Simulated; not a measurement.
Geometry relaxation of CdSe

- system: CdSe (F-43m, 2 atoms in the cell)
- method: DFT PBE, scalar-relativistic, plane waves, PAW, no spin polarisation

The structure derives from a Materials Project entry. It belongs to a series of runs on one base structure; here: structure listed in a database for this formula (F-43m, No. 216).

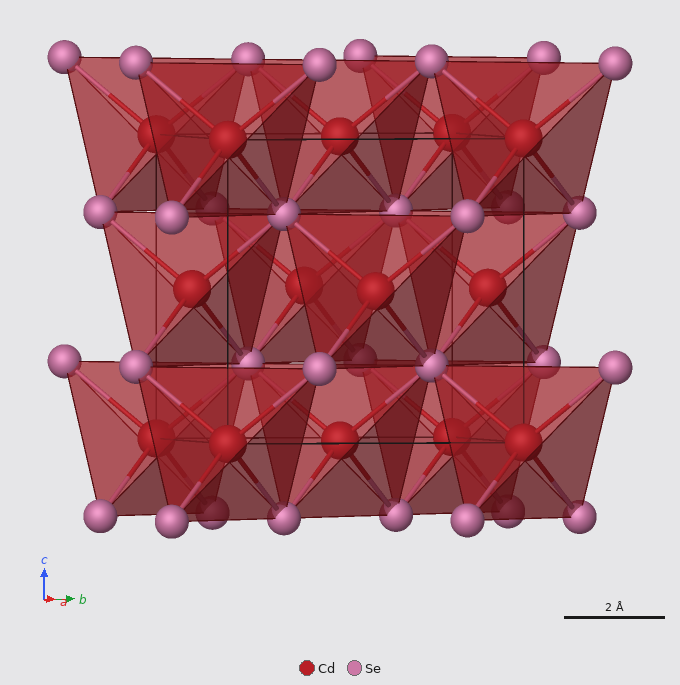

Figure 1. The structure as given in the input (polyhedral view of the cell 4 times as large as that of the calculation, set on its symmetry axes, seen at an oblique angle; polyhedra are completed across the faces of the cell).

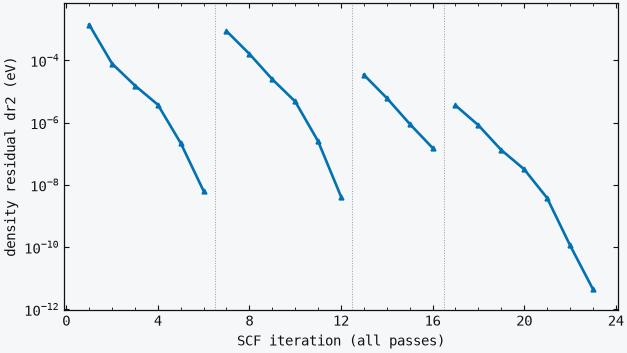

Figure 2. Convergence of the self-consistent field: density residual dr2 against the SCF iteration. The dotted lines part the SCF passes of the relaxation: geometry steps, rejected trials and re-solves on a re-selected basis. The passes take 6, 6, 4 and 7 iterations.

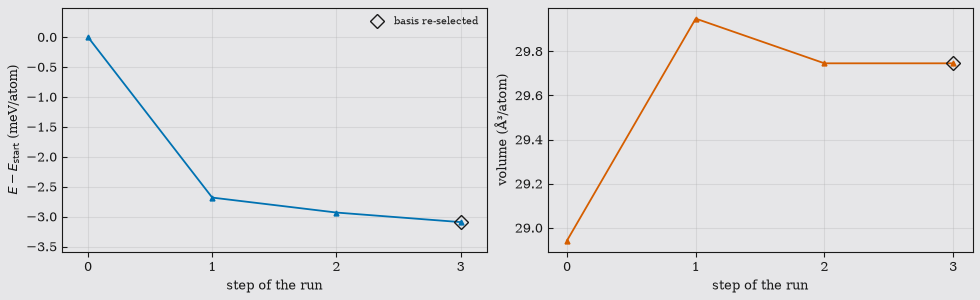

Figure 3. Progress of the relaxation, step by step (the first geometry is step 0 here and step 1 in the log).

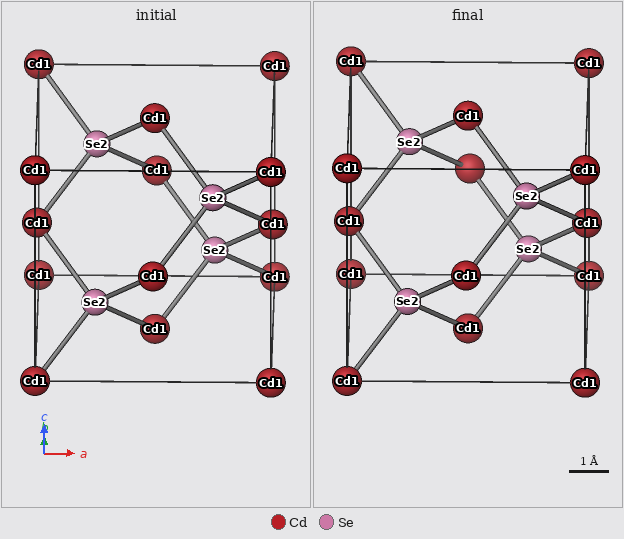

Figure 4. Before (left) and after (right) the relaxation, at one scale (ball-and-stick view of the cell 4 times as large as that of the calculation, set on its symmetry axes, seen at an oblique angle). No atom moves by more than 0.005 Å relative to the cell. The volume changes by +2.8 %, with a = b = c 6.141 → 6.197 Å (+0.9 %). Distances before and after: Cd1–Se2 2.659 → 2.683 Å. The space group stays F-43m (No. 216). After 2 geometry steps the energy has fallen by 2.9 meV per atom. All forces vanish by symmetry, so only the cell relaxes. Pressure: 1.29 GPa at the start and −0.02 GPa at the end. A last SCF at the same geometry on a re-selected plane-wave basis shifts the energy by −0.2 meV per atom. (Atoms are counted from 1 in the order of the input.)

These pictures come from the run below.

### Input
```yaml
crystal:
  lattice:
    - [0.0, 3.0702711986, 3.0702711986]
    - [3.0702711986, 0.0, 3.0702711986]
    - [3.0702711986, 3.0702711986, 0.0]
  atoms:
    - { symbol: Cd, position: [0.0, 0.0, 0.0] }
    - { symbol: Se, position: [0.75, 0.75, 0.75] }
basis:
  ecutwfc: 420
kpoints:
  mp_grid: { grid: [10, 10, 10] }
hamiltonian:
  xc: pbe
scf:
  occupations: { method: gaussian, width: 0.02 }
output:
  forces: true
  stress: true
  eigenvalues: true
relax:
  adjacent_minimum: "off"
  f_tol: 0.01
  max_steps: 80
  cell: { stress_tol: 0.05 }
```

Run as:
```bash
dft run input.yaml --threads 1 --pin off --max-ram 2560MiB --backend cpu --events-out ev --progress --plain --runs-dir out
```

### The program's output
```
Engine: dft, aarch64-unknown-linux-gnu
Pseudopotentials: kind: paw
Pseudopotential: Cd, paw, valence charge 20, recommended cutoff 420 eV (normal), Cd.paw
Pseudopotential: Se, paw, valence charge 16, recommended cutoff 420 eV (normal), Se.paw
Functional definition: PBE
  parameter kappa = 0.804
  parameter beta = 0.06672455060314922
  exchange = pbe_x(kappa = kappa, mu = beta*pi^2/3)
  correlation = pbe_c(beta = beta)
Crystal: 2 atoms, lattice volume = 57.884 Å³
Basis set: ecut = 420 eV, 1139 PW (Γ), exchange–correlation on 60×60×60 points (8 copies of the dense FFT grid, shifted against one another)
Bands: 22, of which v1, the nominal top of the filled ones, is band 18 counted from 1 (17 counted from 0)
Symmetry: 24 space group operations
Space group: F-43m (ITA 216), of the structure as read, at distance tolerance 3.9e-5 Å
k-points: 47 of 1000 (time reversal used)
Non-local potential: Cd, projectors of the file, l = 0: 3, l = 1: 2, l = 2: 2, l = 3: 1
Non-local potential: Se, projectors of the file, l = 0: 2, l = 1: 2, l = 2: 3, l = 3: 1
PAW form: soft (Blöchl's): semilocal exchange-correlation on the pseudo side does not see the compensation charge
PAW one-centre angular grid: Cd, 590 points (default); XC on 64 Gauss nodes
PAW one-centre angular grid: Se, 590 points (default); XC on 64 Gauss nodes
Initial density: superposition of atomic densities (neutral atoms: chi_scale 0, normalization atom), corrected by the library's trained network
Initial wavefunctions: pseudopotential atomic-orbital guess
Functional: x = pbe(κ = 0.804, μ = 0.2195149727645171), c = pbe(β = 0.06672455060314922)
SCF iter   1: F=—  HF=-13724.790122 eV  |F-HF|=—  |Δ(HF+E_count)|=         —  Δρ=1.07e-3  dr2=1.41e-3  ethr=1.77e-3  ⟨swp⟩=5.9  Hψ=4478  notcnv=0
preconditioner: auto → none  [insulator: Δε(μ)=0.536 eV  Ē_g=12.028 eV  σ=0.020 eV  W_gap=1.00  n_scr=14 (ndim 8)  ℏωp=20.7 eV  f_vac=0.215  D(μ)=0.00/eV (n_scr^D=0)  ε∞_Penn≈4.0]
SCF iter   2: F=—  HF=-13724.790518 eV  |F-HF|=—  |Δ(HF+E_count)|=   3.96e-4  Δρ=4.00e-4  dr2=7.90e-5  ethr=3.92e-6  ⟨swp⟩=2.0  Hψ=2021  notcnv=0
SCF iter   3: F=—  HF=-13724.790559 eV  |F-HF|=—  |Δ(HF+E_count)|=   4.10e-5  Δρ=1.64e-4  dr2=1.55e-5  ethr=2.19e-7  ⟨swp⟩=2.0  Hψ=1792  notcnv=0
SCF iter   4: F=—  HF=-13724.790584 eV  |F-HF|=—  |Δ(HF+E_count)|=   2.52e-5  Δρ=7.54e-5  dr2=3.76e-6  ethr=4.29e-8  ⟨swp⟩=2.0  Hψ=1426  notcnv=0
SCF iter   5: F=—  HF=-13724.790592 eV  |F-HF|=—  |Δ(HF+E_count)|=   8.70e-6  Δρ=1.98e-5  dr2=2.19e-7  ethr=1.04e-8  ⟨swp⟩=2.0  Hψ=1457  notcnv=0
SCF iter   6: F=-13724.790593 eV  HF=-13724.790593 eV  |F-HF|=1.60e-8  |Δ(HF+E_count)|=   5.61e-7  Δρ=3.47e-6  dr2=6.32e-9  ethr=2.78e-10  ⟨swp⟩=5.3  Hψ=4337  notcnv=0
SCF 1 converged in 6 iterations: F = -13724.790593 eV  dr2 = 6.32e-9
  greatest PAW one-centre occupation: 1.000 electrons in one spin orbital (limit 2), on the Cd atom at site 0 (counted from 0), in its partial waves of l = 0
relax step   1: F+E_penalty+E_count = -13724.79059303 eV  Δ(F+E_penalty+E_count) = +0.000e0 eV  max|allowed force component| = 1.041e-16 eV/Å  Δτ_max = 0.0000 Å  P = +1.285 GPa  Ω = 57.884 Å³  (6 SCF iters, dr2 threshold 1.00e-7 eV, accepted)
Crystal: 2 atoms, lattice volume = 59.896 Å³
Basis set: ecut = 420 eV, 1211 PW (Γ), exchange–correlation on 60×60×60 points (8 copies of the dense FFT grid, shifted against one another)
Initial density: handed on by an earlier stage of this run
Initial wavefunctions: those handed on with the density
iter 1 solved again at ethr=2.62e-6 eV; its pass at ethr=3.10e-3 eV (dr2=9.44e-4 eV) is discarded
SCF iter   1: F=—  HF=-13724.796201 eV  |F-HF|=—  |Δ(HF+E_count)|=         —  Δρ=9.58e-4  dr2=8.73e-4  ethr=2.62e-6  ⟨swp⟩=2.1  Hψ=5950  notcnv=0
preconditioner: auto → none  [insulator: Δε(μ)=0.495 eV  Ē_g=11.864 eV  σ=0.020 eV  W_gap=1.00  n_scr=14 (ndim 8)  ℏωp=20.4 eV  f_vac=0.222  D(μ)=0.00/eV (n_scr^D=0)  ε∞_Penn≈3.9]
SCF iter   2: F=—  HF=-13724.795986 eV  |F-HF|=—  |Δ(HF+E_count)|=   2.15e-4  Δρ=5.99e-4  dr2=1.61e-4  ethr=2.42e-6  ⟨swp⟩=2.0  Hψ=1597  notcnv=0
SCF iter   3: F=—  HF=-13724.795955 eV  |F-HF|=—  |Δ(HF+E_count)|=   3.18e-5  Δρ=2.00e-4  dr2=2.46e-5  ethr=4.46e-7  ⟨swp⟩=2.2  Hψ=1520  notcnv=0
SCF iter   4: F=—  HF=-13724.795956 eV  |F-HF|=—  |Δ(HF+E_count)|=   1.89e-6  Δρ=9.49e-5  dr2=4.75e-6  ethr=6.84e-8  ⟨swp⟩=2.8  Hψ=1615  notcnv=0
SCF iter   5: F=—  HF=-13724.795957 eV  |F-HF|=—  |Δ(HF+E_count)|=   3.19e-7  Δρ=2.06e-5  dr2=2.51e-7  ethr=1.32e-8  ⟨swp⟩=2.6  Hψ=1539  notcnv=0
SCF iter   6: F=-13724.795957 eV  HF=-13724.795957 eV  |F-HF|=3.64e-9  |Δ(HF+E_count)|=   1.30e-7  Δρ=2.89e-6  dr2=4.20e-9  ethr=5.56e-10  ⟨swp⟩=5.0  Hψ=4167  notcnv=0
SCF 2 converged in 6 iterations: F = -13724.795957 eV  dr2 = 4.20e-9
relax step   2: F+E_penalty+E_count = -13724.79595686 eV  Δ(F+E_penalty+E_count) = -5.364e-3 eV  max|allowed force component| = 3.585e-17 eV/Å  Δτ_max = 0.0000 Å  P = -0.313 GPa  Ω = 59.896 Å³  energy of the carried Pulay correction = -4.149e-4 eV  (6 SCF iters, dr2 threshold 2.00e-7 eV, accepted)
Crystal: 2 atoms, lattice volume = 59.491 Å³
iter 1 solved again at ethr=2.60e-7 eV; its pass at ethr=3.10e-3 eV (dr2=9.36e-5 eV) is discarded
SCF iter   1: F=—  HF=-13724.796466 eV  |F-HF|=—  |Δ(HF+E_count)|=         —  Δρ=1.89e-4  dr2=3.42e-5  ethr=2.60e-7  ⟨swp⟩=2.0  Hψ=5382  notcnv=0
preconditioner: auto → none  [insulator: Δε(μ)=0.491 eV  Ē_g=11.908 eV  σ=0.020 eV  W_gap=1.00  n_scr=14 (ndim 8)  ℏωp=20.4 eV  f_vac=0.217  D(μ)=0.00/eV (n_scr^D=0)  ε∞_Penn≈3.9]
SCF iter   2: F=—  HF=-13724.796458 eV  |F-HF|=—  |Δ(HF+E_count)|=   8.50e-6  Δρ=1.19e-4  dr2=6.14e-6  ethr=9.49e-8  ⟨swp⟩=2.0  Hψ=1410  notcnv=0
SCF iter   3: F=—  HF=-13724.796457 eV  |F-HF|=—  |Δ(HF+E_count)|=   1.09e-6  Δρ=3.98e-5  dr2=9.08e-7  ethr=1.71e-8  ⟨swp⟩=2.0  Hψ=1410  notcnv=0
SCF iter   4: F=-13724.796457 eV  HF=-13724.796457 eV  |F-HF|=1.51e-8  |Δ(HF+E_count)|=   3.91e-8  Δρ=1.77e-5  dr2=1.53e-7  ethr=5.56e-10  ⟨swp⟩=5.0  Hψ=4250  notcnv=0
SCF 3 converged in 4 iterations: F = -13724.796457 eV  dr2 = 1.53e-7
relax step   3: F+E_penalty+E_count = -13724.79645679 eV  Δ(F+E_penalty+E_count) = -4.999e-4 eV  max|allowed force component| = 5.609e-17 eV/Å  Δτ_max = 0.0000 Å  P = -0.016 GPa  Ω = 59.491 Å³  energy of the carried Pulay correction = -3.332e-4 eV  (4 SCF iters, dr2 threshold 2.00e-7 eV, accepted)
Initial wavefunctions: pseudopotential atomic-orbital guess (no wavefunctions were taken with the density)
iter 1 solved again at ethr=9.88e-8 eV; its pass at ethr=3.10e-3 eV (dr2=3.56e-5 eV) is discarded
SCF iter   1: F=—  HF=-13724.792844 eV  |F-HF|=—  |Δ(HF+E_count)|=         —  Δρ=3.73e-4  dr2=3.57e-6  ethr=9.88e-8  ⟨swp⟩=3.0  Hψ=7099  notcnv=0
preconditioner: auto → none  [insulator: Δε(μ)=0.497 eV  Ē_g=11.908 eV  σ=0.020 eV  W_gap=1.00  n_scr=14 (ndim 8)  ℏωp=20.4 eV  f_vac=0.217  D(μ)=0.00/eV (n_scr^D=0)  ε∞_Penn≈3.9]
SCF iter   2: F=—  HF=-13724.795779 eV  |F-HF|=—  |Δ(HF+E_count)|=   2.94e-3  Δρ=1.86e-4  dr2=8.22e-7  ethr=9.92e-9  ⟨swp⟩=2.1  Hψ=1595  notcnv=0
SCF iter   3: F=—  HF=-13724.796576 eV  |F-HF|=—  |Δ(HF+E_count)|=   7.97e-4  Δρ=8.39e-5  dr2=1.31e-7  ethr=2.28e-9  ⟨swp⟩=2.1  Hψ=1499  notcnv=0
SCF iter   4: F=—  HF=-13724.796759 eV  |F-HF|=—  |Δ(HF+E_count)|=   1.83e-4  Δρ=2.62e-5  dr2=3.15e-8  ethr=3.63e-10  ⟨swp⟩=2.3  Hψ=1567  notcnv=0
SCF iter   5: F=—  HF=-13724.796777 eV  |F-HF|=—  |Δ(HF+E_count)|=   1.81e-5  Δρ=5.78e-6  dr2=3.78e-9  ethr=8.74e-11  ⟨swp⟩=2.1  Hψ=1526  notcnv=0
SCF iter   6: F=—  HF=-13724.796777 eV  |F-HF|=—  |Δ(HF+E_count)|=   7.13e-7  Δρ=5.11e-7  dr2=1.15e-10  ethr=1.05e-11  ⟨swp⟩=2.0  Hψ=1837  notcnv=0
SCF iter   7: F=-13724.796777 eV  HF=-13724.796777 eV  |F-HF|=4.91e-11  |Δ(HF+E_count)|=   3.09e-9  Δρ=8.93e-8  dr2=4.46e-12  ethr=1.00e-12  ⟨swp⟩=5.9  Hψ=4233  notcnv=0
SCF 4 converged in 7 iterations: F = -13724.796777 eV  dr2 = 4.46e-12
relax step   4: F+E_penalty+E_count = -13724.79677736 eV  Δ(F+E_penalty+E_count) = -3.206e-4 eV  max|allowed force component| = 6.129e-17 eV/Å  Δτ_max = 0.0000 Å  P = -0.019 GPa  Ω = 59.491 Å³  stress off target by 1.86e-2 GPa  SCF on the basis re-selected at this cell (its energy is not comparable with the rows above)  (7 SCF iters)
basis re-selected at this cell: Δ(F+E_penalty+E_count) = -3.206e-4 eV, ΔP = -0.003 GPa vs the last step (what re-selecting the basis moved, of the pressure what is left beyond the Pulay correction that the steps carried, after the strain that the cell walked since its last selection, with what the two solves' SCF thresholds leave and, on support functions, any second-order correction that the steps lacked; it is no measure of the basis error at this ecutwfc). This SCF's stress stands 1.86e-2 GPa from its target on what of the cell is left free (relax.cell.stress_tol is 5.00e-2 GPa) and its largest allowed force component is 6.13e-17 eV/Å (relax.f_tol is 1.00e-2 eV/Å): within both
SCF converged after 7 iterations
Free energy (F): -13724.796777 eV
Harris-Foulkes:  -13724.796777 eV  (|F-HF|=4.91e-11)
Internal energy: -13724.796777 eV  (E = F + TS)
E sigma→0 (E₀):  -13724.796777 eV
Fermi energy:    6.941748 eV
--- Per-component energies (eV) ---
  E_band       = -913.617032
  E_kinetic    = 622.765324
  E_local      = -6505.064277  (includes V_loc(G=0)·N_el)
  E_nonlocal   = -562.148018
  E_hartree    = 3085.852658
  E_xc         = -280.513047
  E_vxc        = -319.199182  (∫ρ·V_xc dr)
  E_paw        = -5994.900417  (= ΣΔE_a)
  E_vpaw       = -321.675538  (= ΣTr[D̂ρ^β])
  E_aug_tail   = -0.000621  (compensation charges beyond the density's cutoff)
  E_ewald      = -4090.788380
  E_smearing   = -0.000000  (= −TS)
  E_closure    = 0.000000  (closes the sum)
  Σ components = -13724.796777   (vs F -13724.796777, Δ=0.00e0)
--- Forces (eV/Å), atoms counted from 1 ---
  atom   1  Cd    -0.00000000     0.00000000     0.00000000
  atom   2  Se    -0.00000000    -0.00000000    -0.00000000
  max |Σ_I F_I| component: 5.32e-17 eV/Å
--- Stress (GPa, compression-positive) ---
       -0.018624      -0.000000      -0.000000
       -0.000000      -0.018624       0.000000
       -0.000000       0.000000      -0.018624
  P = ⅓ Tr σ = -0.0186 GPa (-0.186 kbar)
--- Band table (eV; the first three rows and the last of 47) ---
  k-point 0: bands = ["-94.8339", "-55.9023", "-55.9023", "-55.9023", "-39.8522", "-39.8522", "-39.8522", "-39.8495", "-39.8495", "-5.5997", "-1.0613", "-1.0613", "-1.0613", "-0.7435", "-0.7435", "6.6942", "6.6942", "6.6942", "7.1884", "12.6303", "12.6303", "12.6303"]
  k-point 1: bands = ["-94.8339", "-55.9023", "-55.9023", "-55.9023", "-39.8522", "-39.8522", "-39.8522", "-39.8495", "-39.8495", "-5.5690", "-1.0516", "-1.0516", "-1.0329", "-0.7440", "-0.7440", "5.8026", "6.6207", "6.6207", "7.9712", "12.4535", "12.7561", "12.7561"]
  k-point 2: bands = ["-94.8339", "-55.9023", "-55.9023", "-55.9023", "-39.8523", "-39.8522", "-39.8522", "-39.8495", "-39.8495", "-5.4881", "-1.0279", "-1.0279", "-0.9414", "-0.7435", "-0.7435", "4.6995", "6.4396", "6.4396", "8.6847", "12.3902", "13.0172", "13.0172"]
  k-point 46: bands = ["-94.8339", "-55.9024", "-55.9024", "-55.9024", "-39.8523", "-39.8522", "-39.8522", "-39.8495", "-39.8495", "-5.1712", "-0.8981", "-0.8943", "-0.7832", "-0.7289", "-0.3388", "2.9586", "4.7007", "4.7447", "11.3540", "11.5069", "13.5520", "14.4375"]
--- Relaxed structure (3 steps of the walk, 3 accepted, 1 SCFs on fresh bases) ---
  F+E_penalty+E_count = -13724.79677736 eV   max|allowed force component| = 6.129e-17 eV/Å   (the final SCF, on the basis selected at the relaxed cell)
  cell:  # Å, volume = 59.4906 Å³
    - [1.3502735887173312e-33, 3.098414660627069, 3.098414660627069]
    - [3.098414660627069, 6.0380158589812746e-33, 3.098414660627069]
    - [3.098414660627069, 3.098414660627069, 8.356410133948768e-33]
  atoms:
    - { symbol: Cd, position: [9.147881909732997e-34, -6.011465254967398e-34, -1.1552468011719957e-33] }
    - { symbol: Se, position: [0.75, 0.75, 0.75] }
```

### Trajectory as extended XYZ (Å, eV, eV/Å), 4 frames, from step=1 to step=4
```
2
Lattice="0.0000 3.0703 3.0703 3.0703 0.0000 3.0703 3.0703 3.0703 0.0000" Properties=species:S:1:pos:R:3:forces:R:3 step=1 energy=-13724.79059 pressure_GPa=1.29
Cd    0.0000    0.0000    0.0000    0.0000   0.0000   0.0000
Se    4.6054    4.6054    4.6054    0.0000   0.0000   0.0000
2
Lattice="0.0000 3.1054 3.1054 3.1054 0.0000 3.1054 3.1054 3.1054 0.0000" Properties=species:S:1:pos:R:3:forces:R:3 step=2 energy=-13724.79596 pressure_GPa=-0.31
Cd    0.0000    0.0000    0.0000    0.0000   0.0000   0.0000
Se    4.6581    4.6581    4.6581    0.0000   0.0000   0.0000
2
Lattice="0.0000 3.0984 3.0984 3.0984 0.0000 3.0984 3.0984 3.0984 0.0000" Properties=species:S:1:pos:R:3:forces:R:3 step=3 energy=-13724.79646 pressure_GPa=-0.02
Cd    0.0000    0.0000    0.0000    0.0000   0.0000   0.0000
Se    4.6476    4.6476    4.6476    0.0000   0.0000   0.0000
2
Lattice="0.0000 3.0984 3.0984 3.0984 0.0000 3.0984 3.0984 3.0984 0.0000" Properties=species:S:1:pos:R:3:forces:R:3 step=4 energy=-13724.79678 pressure_GPa=-0.02
Cd    0.0000    0.0000    0.0000    0.0000   0.0000   0.0000
Se    4.6476    4.6476    4.6476    0.0000   0.0000   0.0000
```

### Results in brief

```json
{"quantity": "outcome", "value": "converged"}
{"quantity": "space group (tolerance 0.01 Å)", "value": "F-43m (216)"}
{"quantity": "electrons treated", "value": "36"}
{"quantity": "free energy", "value": "−13724.7968 eV"}
{"quantity": "Fermi energy", "value": "6.942 eV"}
{"quantity": "gap on the k-point mesh", "value": "0.49 eV"}
{"quantity": "pressure", "value": "−0.02 GPa"}
{"quantity": "final volume", "value": "59.49 Å³"}
{"quantity": "largest force (length of the vector) at the end", "value": "under 0.001 eV/Å"}
{"quantity": "final cell", "value": "a = 4.382 Å, b = 4.382 Å, c = 4.382 Å, α = 60.00°, β = 60.00°, γ = 60.00°"}
{"quantity": "hardware", "value": "1 thread of Arm Neoverse V2, 24 GiB of memory available, shared host"}
{"quantity": "wall time", "value": "19 s"}
{"quantity": "peak memory", "value": "0.38 GiB"}
```
